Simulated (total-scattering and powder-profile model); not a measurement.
# When intensities mislead: texture in Eu₂Rh₅B₄

Eu₂Rh₅B₄ in the orthorhombic space group Fmmm, with a = 5.492 Å, b = 9.914 Å and c = 11.237 Å. The lines were simulated for Cu Kα₁ radiation, once for crystallites that point in all directions alike and once for a sample with a preferred orientation. Lines that stand closer than their width are drawn as one, and each pattern is scaled to its own strongest.

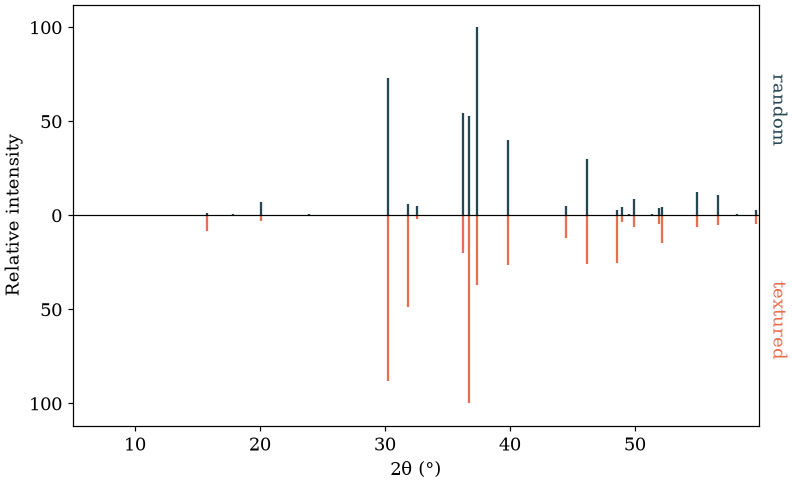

(220) at 37.4° changes most, from 100 % to 37 % of the strongest peak. The texture follows the March–Dollase function with parameter 0.5, under 1: crystallites lie mostly with (001) planes parallel to the sample's surface, as plates do, and reflections of planes near to them gain.
